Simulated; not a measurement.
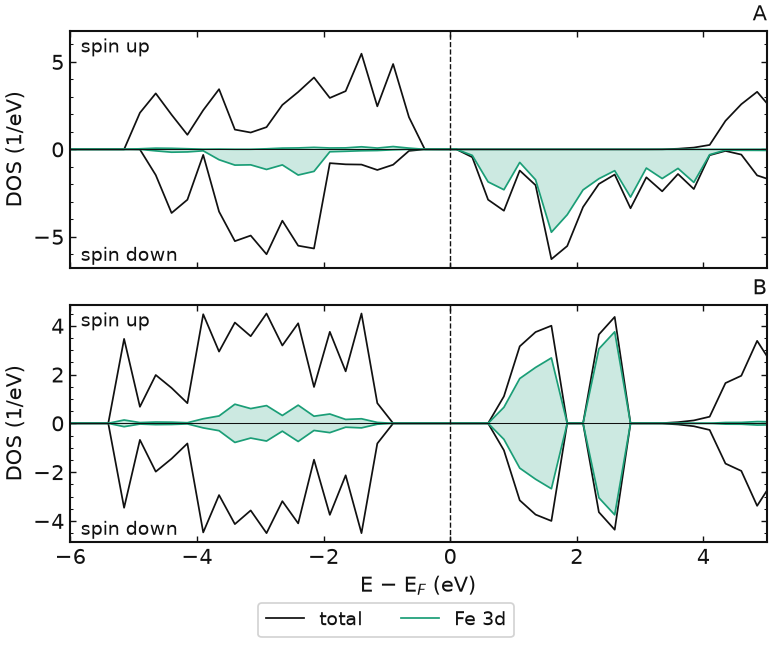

Spin-resolved densities of states of KFeS2, space group C2/c (No. 15), 8 atoms in the cell, a database entry, rescaled, in two magnetic states on the same cell (spin down negative; each from its own Fermi level). DFT with r2SCAN, PAW plane waves, Ueff = 6.87 eV on Fe d, spin-polarised, 3×3×4 k mesh, 500 eV cutoff, cold smearing of 0.056 eV.

Which panel is which state: ferromagnetic and antiferromagnetic?

A is ferromagnetic (net moment 10.0 μB, local moments 10.0 μB in all, gap 0.92 eV); B is antiferromagnetic (net moment 0.0 μB, local moments 8.5 μB in all, gap 1.78 eV). Unequal spin channels mark a net moment; equal ones mean that moments cancel or are absent.

Which of these states is lowest in energy?

The antiferromagnetic one; the ferromagnetic state lies 86 meV an atom higher. Other orders weren't compared here.

Time and hardware: of two timed runs behind this (inputs of 8 atoms), the shorter took 2.1 min of wall time and the longer 3.4 min, on one thread (processor not recorded). The program was a development build.
